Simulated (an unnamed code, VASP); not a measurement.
# Cross-check of ZrO2 (Cubic zirconia) between VASP and the unnamed code

Aim: how closely do two programs agree when they are given the same cell, functional and k mesh?

Calculated with the unnamed code; plane waves, with VASP 6.6.1 beside it; G0W0 gap at PBE.

The database entry behind the starting cell differs from later determinations by our own check (about 0.5 % short), so it need not match the best structure at ambient conditions.

**1. Set-up**

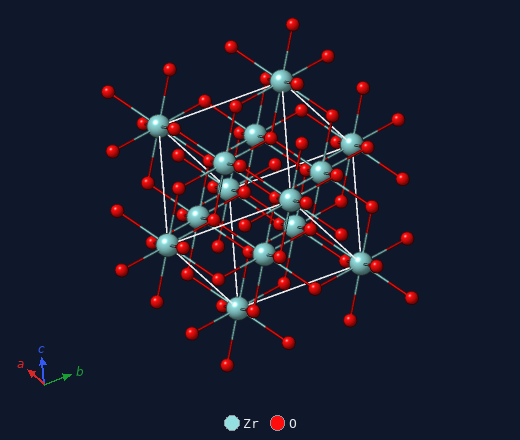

The starting structure, seen from a free direction (zirconium light teal, oxygen red). This picture shows the conventional cell, with its axes. Some periodic images of atoms are drawn too.

**2. The unnamed code: G0W0 gap, PBE**

The unnamed code runs on its default PAW (the set named soft_2) files.

Quasiparticle shifts depend on high empty states and on the cores, so they are the hardest test of two PAW sets.

File input.yaml:

```yaml
crystal:
  lattice:
    - [0.0, 2.535, 2.535]
    - [2.535, 0.0, 2.535]
    - [2.535, 2.535, 0.0]
  atoms:
    - { symbol: Zr, position: [0.0, 0.0, 0.0] }
    - { symbol: O, position: [0.75, 0.75, 0.75] }
    - { symbol: O, position: [0.25, 0.25, 0.25] }
hamiltonian:
  xc: pbe
  pseudopotentials: { kind: paw }
kpoints:
  mp_grid: { grid: [6, 6, 6] }
scf:
  occupations: { method: fixed }
gw:
  n_empty_bands: 124
  ecut_chi: 150.0
  qp_bands: [v2, c2]
  qp_kpoints: band_edges
  screening: { model: contour_deformation }
```

Command:

```bash
$ dft run input.yaml --threads 4 --pin off --max-ram 9216MiB --backend cpu --events-out ev --progress --plain --runs-dir out
```

Numbers of over 12 decimals in the logs are rounded to 6 here.

What it wrote:

```text
Engine: dft, aarch64-unknown-linux-gnu
Pseudopotentials: kind: paw
Pseudopotential: Zr, paw, valence charge 12, recommended cutoff 420 eV (normal), Zr.paw
Pseudopotential: O, paw, valence charge 6, recommended cutoff 420 eV (normal), O.paw
Functional definition: PBE
  parameter kappa = 0.804
  parameter beta = 0.066725
  exchange = pbe_x(kappa = kappa, mu = beta*pi^2/3)
  correlation = pbe_c(beta = beta)
Crystal: 3 atoms, lattice volume = 32.581 Å³
Basis set: ecut = 420 eV, 609 PW (Γ)
Bands: 16, of which v1, the nominal top of the filled ones, is band 12 counted from 1 (11 counted from 0)
Symmetry: 48 space group operations
Space group: Fm-3m (ITA 225), of the structure as read, at distance tolerance 3.2e-5 Å
k-points: 16 of 216
Non-local potential: Zr, projectors of the file, l = 0: 3, l = 1: 2, l = 2: 2, l = 3: 2
Non-local potential: O, projectors of the file, l = 0: 2, l = 1: 2, l = 2: 1
PAW form: soft (Blöchl's): semilocal exchange-correlation on the pseudo side does not see the compensation charge
PAW one-centre angular grid: Zr, 590 points (default); XC on 64 Gauss nodes
PAW one-centre angular grid: O, 110 points (default); XC on 64 Gauss nodes
Initial density: superposition of atomic densities (neutral atoms: chi_scale 0, normalization atom), corrected by the library's trained network
Initial wavefunctions: pseudopotential atomic-orbital guess
Functional: x = pbe(κ = 0.804, μ = 0.219515), c = pbe(β = 0.066725)
SCF iter   1: F=—  HF=-5323.802535 eV  |F-HF|=—  |Δ(HF+E_count)|=         —  Δρ=2.21e-3  dr2=1.03e-3  ethr=1.77e-3  ⟨swp⟩=4.0  Hψ=1126  notcnv=0  defer=32
preconditioner: auto → none  [insulator: Δε(μ)=3.425 eV  Ē_g=17.353 eV  n_scr=14 (ndim 8)  ℏωp=30.5 eV  f_vac=0.023  ε∞_Penn≈4.1]
SCF iter   2: F=—  HF=-5323.802016 eV  |F-HF|=—  |Δ(HF+E_count)|=   5.20e-4  Δρ=1.47e-3  dr2=5.33e-4  ethr=4.29e-6  ⟨swp⟩=2.0  Hψ=607  notcnv=0  defer=32
SCF iter   3: F=—  HF=-5323.801920 eV  |F-HF|=—  |Δ(HF+E_count)|=   9.62e-5  Δρ=5.90e-4  dr2=1.80e-5  ethr=2.22e-6  ⟨swp⟩=2.0  Hψ=383  notcnv=0  defer=32
SCF iter   4: F=—  HF=-5323.801980 eV  |F-HF|=—  |Δ(HF+E_count)|=   6.09e-5  Δρ=1.46e-4  dr2=1.22e-6  ethr=7.52e-8  ⟨swp⟩=2.0  Hψ=438  notcnv=0  defer=11
iter 5 did not close the SCF: its close was put off for the readings that it lacked (scf_convergence_deferred on its scf_iter line)
SCF iter   5: F=-5323.801986 eV  HF=-5323.801986 eV  |F-HF|=3.44e-8  |Δ(HF+E_count)|=   5.86e-6  Δρ=1.20e-5  dr2=9.51e-9  ethr=5.10e-9  ⟨swp⟩=2.0  Hψ=448  notcnv=0  defer=16
SCF iter   6: F=-5323.801986 eV  HF=-5323.801986 eV  |F-HF|=2.13e-10  |Δ(HF+E_count)|=   3.96e-8  Δρ=1.55e-6  dr2=4.26e-10  ethr=3.96e-11  ⟨swp⟩=3.6  Hψ=1037  notcnv=0
SCF 1 converged in 6 iterations: F = -5323.801986 eV  dr2 = 4.26e-10
  greatest PAW one-centre occupation: 0.995 electrons in one spin orbital (limit 2), on the Zr atom at site 0 (counted from 0), in its partial waves of l = 0
NSCF: frozen V_eff on 16 k-points
G₀W₀ screening: q 1/16
G₀W₀ screening: q 2/16 (q-point 6)
G₀W₀ screening: q 3/16 (q-point 7)
G₀W₀ screening: q 4/16 (q-point 8)
G₀W₀ screening: q 5/16 (q-point 11)
G₀W₀ screening: q 6/16 (q-point 14)
G₀W₀ screening: q 7/16 (q-point 15)
G₀W₀ screening: q 8/16 (q-point 9)
G₀W₀ screening: q 9/16 (q-point 12)
G₀W₀ screening: q 10/16 (q-point 16)
G₀W₀ screening: q 11/16 (q-point 2)
G₀W₀ screening: q 12/16 (q-point 3)
G₀W₀ screening: q 13/16 (q-point 5)
G₀W₀ screening: q 14/16 (q-point 10)
G₀W₀ screening: q 15/16 (q-point 4)
G₀W₀ screening: q 16/16 (q-point 13)
G₀W₀ self-energy: k 1/14
G₀W₀ self-energy: k 2/14
G₀W₀ self-energy: k 3/14
G₀W₀ self-energy: k 4/14
G₀W₀ self-energy: k 5/14
G₀W₀ self-energy: k 6/14
G₀W₀ self-energy: k 7/14
G₀W₀ self-energy: k 8/14
G₀W₀ self-energy: k 9/14
G₀W₀ self-energy: k 10/14
G₀W₀ self-energy: k 11/14
G₀W₀ self-energy: k 12/14
G₀W₀ self-energy: k 13/14
G₀W₀ self-energy: k 14/14
NSCF: frozen V_eff on 1 k-points
NSCF: frozen V_eff on 1 k-points
SCF converged after 6 iterations
Free energy (F): -5323.801986 eV
Harris-Foulkes:  -5323.801986 eV  (|F-HF|=2.13e-10)
Internal energy: -5323.801986 eV  (E = F + TS)
E sigma→0 (E₀):  -5323.801986 eV
Fermi energy:    12.345610 eV
--- Per-component energies (eV) ---
  E_band       = -56.251305
  E_kinetic    = 689.107815
  E_local      = -1130.942727  (includes V_loc(G=0)·N_el)
  E_nonlocal   = 171.190396
  E_hartree    = 373.964436
  E_xc         = -312.417412
  E_vxc        = -383.462934  (∫ρ·V_xc dr)
  E_paw        = -3268.958259  (= ΣΔE_a)
  E_vpaw       = -150.077314  (= ΣTr[D̂ρ^β])
  E_aug_tail   = 0.005057  (compensation charges beyond the density's cutoff)
  E_ewald      = -1845.751294
  E_smearing   = -0.000000  (= −TS)
  E_closure    = -0.000000  (closes the sum)
  Σ components = -5323.801986   (vs F -5323.801986, Δ=0.00e0)
--- Band table (eV; the first three rows and the last of 16) ---
  k-point 0: bands = [... 8 lower, 7.0462, 11.8102, 11.8102, 11.8102, 15.7383, 15.7383, 19.0150, 21.8533]
  k-point 1: bands = [... 8 lower, 7.7723, 11.2074, 11.3587, 11.3587, 16.1913, 16.1913, 19.6159, 21.1808]
  k-point 2: bands = [... 8 lower, 9.1616, 10.2665, 10.8101, 10.8101, 16.5166, 16.5166, 18.7431, 21.0022]
  k-point 15: bands = [... 8 lower, 9.5537, 10.3704, 10.9162, 12.1958, 16.6172, 17.0958, 18.4697, 19.1264]
--- G₀W₀: contour deformation, 6 samples at zero and on the imaginary axis and 2 off it, 216 q-points, 124 empty bands' worth ---
  eigenvalues of the whole cell's RPA ε∞ on this k-mesh (on a slab, of 1 + 4πα/V) = 5.5461, 5.5461, 5.5461; static W/v taken at q = 0 is 0.180306
  bands read: the sum over 136 bands ends inside a degenerate multiplet in 3 slots, whose members it reads at an even weight; the widest, k=0: bands 135 to 137 (counted from 1) at 2/3 each
  gw.qp_kpoints: band_edges: 14 of 16 stored k-points solved, in 1 pass; an edge of the gap read off the rows below is read off those points alone
    valence top: of the k-points left out ik 13 came nearest to being solved in a further pass, in band 12 (counted from 1, as in the quasiparticle table): it holds the edge there only if its correction is more favourable than any solved in that band by at least 0.788 eV; those differ by 0.177 eV
    conduction bottom: of the k-points left out ik 5 came nearest to being solved in a further pass, in band 13 (counted from 1, as in the quasiparticle table): it holds the edge there only if its correction is more favourable than any solved in that band by at least 0.613 eV; those differ by 0.144 eV
    ik  band        ε_KS         Σx   Σc(E_QP)       V_xc       Z   E_QP_lin       E_QP  E_QP is
     0    11     11.8102   -26.1326     4.5064   -21.0654  0.7583    11.2455    11.2493  root
     0    12     11.8102   -26.1326     4.5064   -21.0654  0.7583    11.2455    11.2493  root
     0    13     15.7383   -10.4654    -5.5111   -16.9052  0.8022    16.6764    16.6669  root
     0    14     15.7383   -10.4654    -5.5111   -16.9052  0.8022    16.6764    16.6669  root
     1    11     11.3587   -25.2441     4.3145   -20.3469  0.7585    10.7717    10.7760  root
     1    12     11.3587   -25.2441     4.3145   -20.3469  0.7585    10.7717    10.7760  root
     1    13     16.1913   -11.5011    -5.3682   -17.8322  0.7935    17.1649    17.1541  root
     1    14     16.1913   -11.5011    -5.3682   -17.8322  0.7935    17.1649    17.1541  root
     2    11     10.8101   -25.2560     4.4977   -20.1280  0.7535    10.1741    10.1797  root
     2    12     10.8101   -25.2560     4.4977   -20.1280  0.7535    10.1741    10.1797  root
     2    13     16.5166   -11.5865    -5.5337   -18.1235  0.7895    17.5323    17.5197  root
     2    14     16.5166   -11.5865    -5.5337   -18.1235  0.7895    17.5323    17.5197  root
     3    11     10.6957   -25.9489     4.7765   -20.5222  0.7495    10.0391    10.0454  root
     3    12     10.6957   -25.9489     4.7765   -20.5222  0.7495    10.0391    10.0454  root
     3    13     16.3888   -10.9306    -5.7047   -17.6380  0.7941    17.4040    17.3915  root
     3    14     16.3888   -10.9306    -5.7047   -17.6380  0.7941    17.4040    17.3915  root
     4    11     11.8518   -26.3690     4.5304   -21.2949  0.7580    11.3045    11.3080  root
     4    12     11.8518   -26.3690     4.5304   -21.2949  0.7580    11.3045    11.3080  root
     4    13     16.0401   -10.4996    -5.6812   -17.1437  0.7980    17.0140    17.0030  root
     4    14     16.4134   -11.9176    -5.2973   -18.1872  0.7898    17.3969    17.3856  root
     6    11     10.7293   -25.8609     4.7102   -20.5200  0.7500    10.0927    10.0986  root
     6    12     11.0696   -25.8827     4.5790   -20.7112  0.7534    10.4723    10.4772  root
     6    13     16.5408   -11.6620    -5.3225   -17.9512  0.7907    17.5187    17.5075  root
     6    14     16.6054   -10.9860    -5.8215   -17.8294  0.7901    17.6410    17.6273  root
[...]
14    11     11.2127   -25.9163     4.4766   -20.8898  0.7545    10.6587    10.6627  root
    14    12     11.5827   -25.9548     4.4797   -20.9228  0.7573    11.0266    11.0304  root
    14    13     16.6336   -11.9172    -5.1539   -18.0195  0.7893    17.5926    17.5819  root
    14    14     16.9127   -11.1987    -5.9244   -18.1656  0.7841    17.9707    17.9552  root
    15    11     10.9162   -25.4843     4.3853   -20.5646  0.7526    10.3779    10.3818  root
    15    12     12.1958   -26.5408     4.4698   -21.5789  0.7595    11.7009    11.7036  root
    15    13     16.6172   -11.7923    -5.1430   -17.8652  0.7883    17.5574    17.5471  root
    15    14     17.0958   -11.1906    -6.0666   -18.3163  0.7796    18.1718    18.1548  root
```

The job ended after 23 s (4 threads of Arm Neoverse V2, shared host; peak memory 0.37 GiB).

[end of part 1 of 2]

[Lines on the potential files, build, host, timing and source positions are cut from VASP's logs without a mark.]

[Logs are printed without paths, hosts, clocks, repeated set-up lines and the standing remarks that a program may print on its own settings, such as how far it seeks lower states.]

[Hosts, paths, dates, database ids (printed as entryN), source tags and the programs' standing remarks are cut or masked in the printed files.]
